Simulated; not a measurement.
# hypothetical CoAg4: parallel and opposed starts, part 2 of 2

Does hypothetical CoAg4 prefer parallel or opposed moments?

Plane-wave spin-polarised DFT; first run at LDA; each input names its own settings.

So far, largest site moment (μB): step 4 (start 1: ferro +) 1.56.

In doubt: couplings from runs with rigid moments are approximate, which bears on exchange couplings and what follows from them.

**5. Run 2 (antiferro q=(0,1/2,0) +−)**

Level of this step: LDA; plane-wave spin-polarised DFT, collinear, default PAW files, self-consistent single point.

Wavevectors q are in fractions of the reciprocal vectors of the first cell as typed.

Now an order with opposed moments, at the same cutoff and smearing.

This order needs a doubled cell of 10 atoms.

input.yaml

```yaml
crystal:
  lattice:
    - [-3.09683984, 3.09683984, 1.94638813]
    - [6.19367968, -6.19367968, 3.89277626]
    - [3.09683984, 3.09683984, -1.94638813]
  atoms:
    - { symbol: Co, position: [0.0, 0.0, 0.0], spin: 2.0 }
    - { symbol: Co, position: [0.0, 0.5, 0.0], spin: -2.0 }
    - { symbol: Ag, position: [0.60276499, 0.10217675, 0.80711849] }
    - { symbol: Ag, position: [0.60276499, 0.60217675, 0.80711849] }
    - { symbol: Ag, position: [0.39723501, 0.39782325, 0.19288151] }
    - { symbol: Ag, position: [0.39723501, 0.89782325, 0.19288151] }
    - { symbol: Ag, position: [0.2043535, 0.198617505, 0.60158851] }
    - { symbol: Ag, position: [0.2043535, 0.698617505, 0.60158851] }
    - { symbol: Ag, position: [0.7956465, 0.301382495, 0.39841149] }
    - { symbol: Ag, position: [0.7956465, 0.801382495, 0.39841149] }
magnetization:
  spin_polarized: true
kpoints:
  mp_grid: { grid: [12, 6, 12] }
hamiltonian:
  xc: lda
scf:
  occupations: { method: fermi_dirac, width: 0.15 }
  lower_state_search: "off"
checkpoint:
  write: ground.run
  compress: false
  write_wavefunctions: false
  write_every: 100000
```

Run with:

```bash
> dft run input.yaml --threads 2 --pin off --max-ram 5120MiB --backend cpu --events-out ev --progress --plain --runs-dir out
```

Numbers of over 12 decimals in the logs are rounded to 6 here.

What it wrote:

```text
band count auto-derived: 115 (N_el = 186.0; filled up to band 93; 114 by the electrons, moments and atoms)
Engine: dft, aarch64-unknown-linux-gnu
Pseudopotentials: kind: paw
Pseudopotential: Co, paw, valence charge 17, recommended cutoff 420 eV (normal), Co.paw
Pseudopotential: Ag, paw, valence charge 19, recommended cutoff 420 eV (normal), Ag.paw
Functional definition: SPW92
  exchange = slater_x
  correlation = pw_c
name one with --spill-dir DIR, on a local disk that has 816.5 MiB free on top of a fifth of its size, which is kept free (a 1 TiB disk: 205.60 GiB free)
with nothing else changed it takes a maximum of at least 5.33 GiB, with nothing to spare, and 5.86 GiB leaves up to a tenth: --max-ram 5.86GiB where that set the maximum, else more of the term that did, and with no share typed, where 5.86 GiB is over 0.88 of the host's memory or its container's limit, a share of 0.88 or more that holds the maximum too (--max-ram-frac F), where one does; The budget is ten elevenths of [...]
```

The job ended after 1.9 s (2 threads of Arm Neoverse V1, shared host; peak memory 0.25 GiB).

The run ended with an error.

**6. Start 3: antiferro q=(0,0,1/2) +−**

A self-consistent run from these starting moments shows which magnetic state they lead to.

The cell is doubled to 10 atoms to hold this order.

input.yaml, the sections that differ from step 5:

```yaml
crystal:
  lattice:
    - [-3.09683984, 3.09683984, 1.94638813]
    - [3.09683984, -3.09683984, 1.94638813]
    - [6.19367968, 6.19367968, -3.89277626]
  atoms:
    - { symbol: Co, position: [0.0, 0.0, 0.0], spin: 2.0 }
    - { symbol: Co, position: [0.0, 0.0, 0.5], spin: -2.0 }
    - { symbol: Ag, position: [0.60276499, 0.2043535, 0.403559245] }
    - { symbol: Ag, position: [0.60276499, 0.2043535, 0.903559245] }
    - { symbol: Ag, position: [0.39723501, 0.7956465, 0.096440755] }
    - { symbol: Ag, position: [0.39723501, 0.7956465, 0.596440755] }
    - { symbol: Ag, position: [0.2043535, 0.39723501, 0.300794255] }
    - { symbol: Ag, position: [0.2043535, 0.39723501, 0.800794255] }
    - { symbol: Ag, position: [0.7956465, 0.60276499, 0.199205745] }
    - { symbol: Ag, position: [0.7956465, 0.60276499, 0.699205745] }
kpoints:
  mp_grid: { grid: [12, 12, 6] }
# magnetization, hamiltonian, scf, checkpoint: as in step 5
```

What it wrote:

```text
[...]
Crystal: 10 atoms, lattice volume = 149.333 Å³
Basis set: ecut = 420 eV, 2885 PW (Γ)
Bands: 115, of which v1, the nominal top of the filled ones, is band 93 counted from 1 (92 counted from 0)
Symmetry: 4 space group operations
[...]
k-points: 242 of 864
[...]
Starting moments: Σ|m| = 4 μB on 2 of 10 sites
[...]
Per-site moments (μB) at R_I (Å): [(1.549573, 1.133184), (-1.549573, 1.133184), (-0.013202, 1.124741), (0.013202, 1.124741), (0.013202, 1.124741), (-0.013202, 1.124741), (-0.00179426, 1.124741), (0.00179426, 1.124741), (0.00179426, 1.124741), (-0.00179426, 1.124741)]
Free energy (F): -69788.173845 eV
[...]
Internal energy: -69787.473929 eV  (E = F + TS)
E sigma→0 (E₀):  -69787.823887 eV
Entropy (-TS):   -0.699915 eV (-69.992 meV/atom)
Fermi energy:    18.511146 eV
[...]
[key lines of the parts left out:]
SCF converged after 18 iterations
Magnetization: 0.0000 μB (93.0000 up, 93.0000 down)
```

It took 3.1 min on 2 threads; peak memory 3.8 GiB; 6.1 min of CPU time.

Site moment by atom:

| atom | site moment (μB) |
| --- | --- |
| Co1 | 1.55 |
| Co2 | -1.55 |
| Ag3 | -0.01 |
| Ag4 | 0.01 |
| Ag5 | 0.01 |
| Ag6 | -0.01 |
| Ag7 | 0.00 |
| Ag8 | 0.00 |
| Ag9 | 0.00 |
| Ag10 | 0.00 |

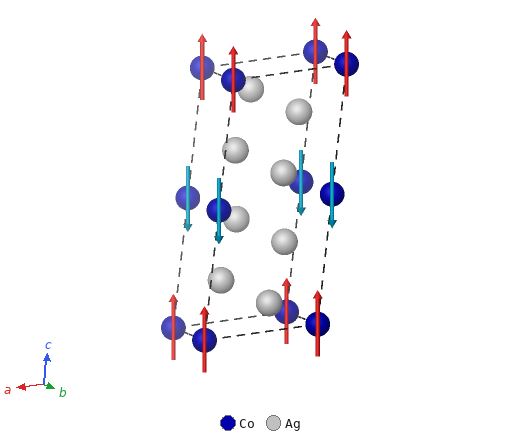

Site moment as arrows, the longest 1.55 μB. Up and down stand for the sign. Arrows give size and sign along the axis of quantisation, drawn up and down the page. The two directions have two colours. Some periodic images of atoms are drawn too.

The run ends antiferromagnetic, with moments up to 1.55 μB, 3.28 meV an atom above the first run in free energy.

**7. Run 4 (antiferro q=(1/2,1/2,1/2) +−)**

A self-consistent run from these starting moments shows which magnetic state they lead to.

This order needs a doubled cell of 10 atoms.

This run holds the same structure in another cell (a 4.793 → 9.585 Å, b 4.793 → 3.893 Å, c 9.585 → 6.194 Å, α 99.5 → 90.0°, β 99.5 → 49.7°, γ 132.1 → 66.0°).

input.yaml, the sections that differ from step 6:

```yaml
crystal:
  lattice:
    - [-6.19367968, 6.19367968, 3.89277626]
    - [0.0, 0.0, 3.89277626]
    - [0.0, 6.19367968, 0.0]
  atoms:
    - { symbol: Co, position: [0.0, 0.0, 0.0], spin: 2.0 }
    - { symbol: Co, position: [0.5, 0.0, 0.0], spin: -2.0 }
    - { symbol: Ag, position: [0.7956465, 0.2043535, 0.80711849] }
    - { symbol: Ag, position: [0.2956465, 0.2043535, 0.80711849] }
    - { symbol: Ag, position: [0.7043535, 0.7956465, 0.19288151] }
    - { symbol: Ag, position: [0.2043535, 0.7956465, 0.19288151] }
    - { symbol: Ag, position: [0.60276499, 0.39723501, 0.60158851] }
    - { symbol: Ag, position: [0.10276499, 0.39723501, 0.60158851] }
    - { symbol: Ag, position: [0.89723501, 0.60276499, 0.39841149] }
    - { symbol: Ag, position: [0.39723501, 0.60276499, 0.39841149] }
kpoints:
  mp_grid: { grid: [6, 12, 12] }
# magnetization, hamiltonian, scf, checkpoint: as in step 6
```

What it wrote:

```text
[...]
Crystal: 10 atoms, lattice volume = 149.333 Å³
Basis set: ecut = 420 eV, 2905 PW (Γ)
Bands: 115, of which v1, the nominal top of the filled ones, is band 93 counted from 1 (92 counted from 0)
Symmetry: 8 space group operations
[...]
k-points: 134 of 864
[...]
Starting moments: Σ|m| = 4 μB on 2 of 10 sites
[...]
Free energy (F): -69788.161495 eV
[...]
Internal energy: -69787.466917 eV  (E = F + TS)
E sigma→0 (E₀):  -69787.814206 eV
Entropy (-TS):   -0.694577 eV (-69.458 meV/atom)
Fermi energy:    18.503250 eV
[...]
[key lines of the parts left out:]
SCF converged after 18 iterations
Magnetization: 0.0000 μB (93.0000 up, 93.0000 down)
```

Run time: 2.1 min. Hardware: 2 threads; peak memory 2.3 GiB.

The run ends antiferromagnetic, with moments up to 1.55 μB, 4.52 meV an atom above the first run in free energy.

**8. The states side by side**

Lowest of the starts tried; no proof of the ground state. Ranking, by row:

| typed order | final state | order kept | energy over the lowest (meV an atom) | energy (meV a magnetic atom) | largest moment (μB) | net moment (μB a cell) | atoms |
| --- | --- | --- | --- | --- | --- | --- | --- |
| ferro + | ferromagnetic | yes | 0 | 0 | 1.56 | 1.556 | 5 |
| antiferro q=(0,0,1/2) +- | antiferromagnetic | yes | 3.282 | 16.41 | 1.55 | 0 | 10 |
| antiferro q=(1/2,1/2,1/2) +- | antiferromagnetic | yes | 4.517 | 22.58 | 1.549 | 0 | 10 |

**9. Do the couplings give these energies?**

Couplings from a run on the lowest state (rigid moments), for some of the shells:

| pair | distance (Å) | mean J (meV) | range within the shell (meV) |
| --- | --- | --- | --- |
| Co–Co | 3.89 | -3.78 | 0 |
| Co–Co | 4.79 | 0.952 | 0 |
| Co–Co | 6.19 | -0.461 | 0 |
| Co–Co | 7.30 | 0.345 | 0 |
| Co–Co | 7.32 | 0.401 | 0 |
| Co–Co | 7.79 | 0.542 | 0 |
| Co–Co | 8.76 | -0.169 | 0 |
| Co–Co | 9.59 | -0.0889 | 0 |

With E = −Σ J e·e over ordered pairs, summed pair by pair out to 11.68 Å, the orders cost (meV a magnetic atom):

| typed order | self-consistent | from the couplings |
| --- | --- | --- |
| ferro + | 0.0 | 0.0 |
| antiferro q=(0,0,1/2) +- | 16.4 | 18.8 |
| antiferro q=(1/2,1/2,1/2) +- | 22.6 | 23.8 |

**10. Summary of results**

```json
{
  "lowest state found": "ferromagnetic (typed ferro +)",
  "largest site moment in that state": "1.56 μB",
  "net moment a cell in that state": "1.56 μB",
  "next state": "antiferromagnetic, 16.4 meV a magnetic atom higher"
}
```

Of the runs that finished, the ferromagnetic state from the start «ferro +» lies lowest, with moments up to 1.56 μB, 16 meV a magnetic atom below the next, an antiferromagnetic state. The moments on Co change by no more than 1 % between the orders, so they keep their size. A coupling run on the lowest state with moments reads a negative rotation (-8.0 meV a cell at q = (0.25, 0.25, 0.25) of its cell, a point of a coarse mesh), so another order, collinear or not, may lie lower; for orders in the ranking the self-consistent energies outweigh this reading. The couplings rank the orders as the self-consistent runs do; the largest miss is 2.37 meV, on an order at 16.4 meV. Not in the ranking, since the run did not finish: «antiferro q=(0,1/2,0) +−». Over both relaxations the volume changed by -14.5 %. The shortest Co–Co distance went from 4.07 to 3.89 Å.

To bear in mind: Only free energies at a smearing of 0.15 eV are compared; with states at the Fermi level the differences shift at zero width. Only the starts of this study were tried; further patterns, canted and longer-period orders are not in the ranking. The program's own search for lower states was off in the run that this rests on. The compound is invented; its stability against other structures was not tested.

[Logs and program files are shortened in this print: banners, set-up blocks, solver, clock and traceback lines can be left out without a mark of their own.]

[Logs are printed without paths, hosts, clocks, repeated set-up lines and the standing remarks that a program may print on its own settings, such as how far it seeks lower states.]

[Hosts, paths, dates, database ids (printed as entryN), source tags and the programs' standing remarks are cut or masked in the printed files.]

[Where a cell is said to come from a database of computed structures, the database is the Materials Project.]
